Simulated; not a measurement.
This input was run:

```
crystal:
  lattice:
    - [-3.0527114691, 3.0527114691, 1.9302577412]
    - [3.0527114691, -3.0527114691, 1.9302577412]
    - [3.0527114691, 3.0527114691, -1.9302577412]
  atoms:
    - { symbol: Ir, position: [0.4009890641, 0.8002102386, 0.2011993027] }
    - { symbol: Ir, position: [0.5990109359, 0.1997897614, 0.7988006973] }
    - { symbol: Ir, position: [0.1997897614, 0.4009890641, 0.6007788255] }
    - { symbol: Ir, position: [0.8002102386, 0.5990109359, 0.3992211745] }
    - { symbol: Rh, position: [0.0, 0.0, 0.0] }
basis:
  ecutwfc: 420
kpoints:
  mp_grid: { grid: [12, 12, 12] }
  band_path:
    path:
      - [[0.0, 0.0, 0.0], [-0.5, 0.5, 0.0], [-0.5, 0.5, 0.5], [0.0, 0.0, 0.0], [-0.34995375, -0.34995375, 0.34995375]]
      - [[-0.65004625, 0.34995375, 0.65004625], [-0.5, 0.5, 0.5]]
      - [[-0.5, 0.5, 0.0], [-0.75, 0.25, 0.25], [-0.5, 0.0, 0.5], [0.0, 0.0, 0.0]]
    npoints: 10
hamiltonian:
  xc: pbe
scf:
  occupations: { method: gaussian, width: 0.1 }
output:
  forces: true
  stress: true
  eigenvalues: true
  populations: true
  dos: { projected: true, de: 0.02 }
  bader: false
  write_density: true
  write_potential: true
  elf: true
  volumetric_format: npy
magnetization:
  noncollinear: true
  spin_orbit: true
```

Command:
```bash
dft run input.yaml --threads 1 --pin off --max-ram 2560MiB --backend cpu --events-out ev --progress --plain --runs-dir out
```

What does the calculation give for the electronic structure? The path is Γ–X–M–Γ–Z|Z0–M|X–P–N–Γ.

A metal: bands cross the Fermi level along this path. Bands cross the Fermi level on every line of the path. At X the nearest levels lie 0.25 eV below and 0.05 eV above the Fermi level. The density of states at the Fermi level is about 5.3 per eV and cell (mean within 0.25 eV), or 1.1 per atom.

The structure is an invented one, so it need not be a known or stable phase.

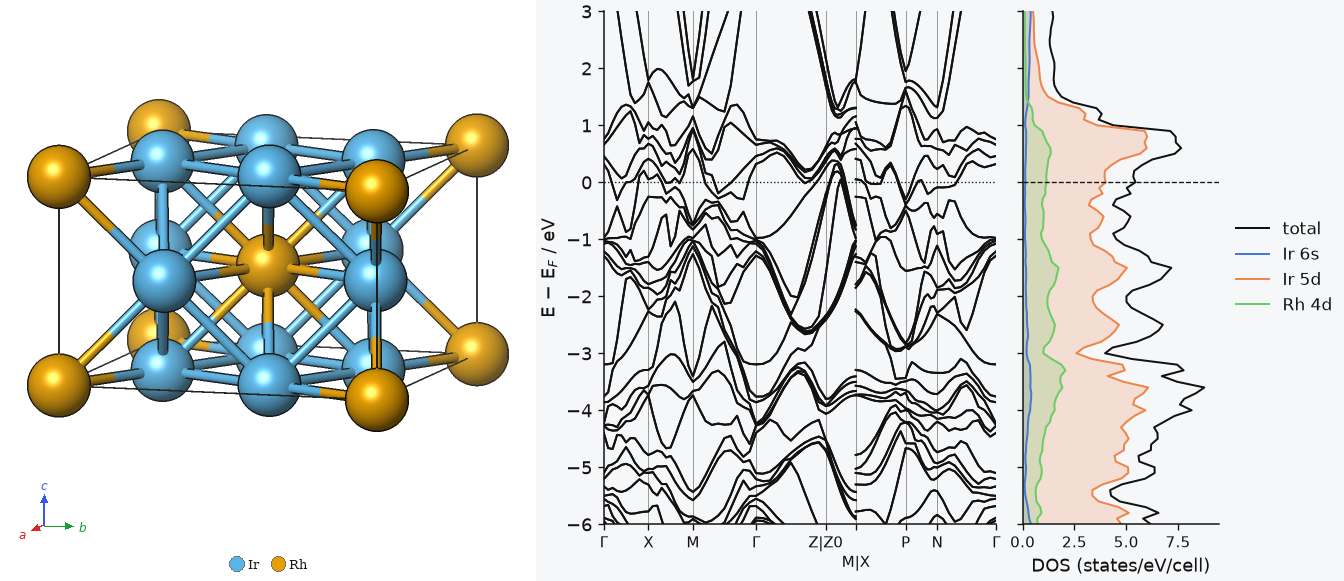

Band structure and density of states, beside the structure. Energies are counted from the Fermi level. The partial curves are projected on Löwdin-orthogonalised atomic shells.

Timing: the PBE single point with spin-orbit coupling behind this (5 atoms in its input) took 9.3 min of wall time on one thread of Intel Xeon at 2.7 GHz, with a peak memory of 2 GiB. The host was shared with other jobs. The program was a development build.
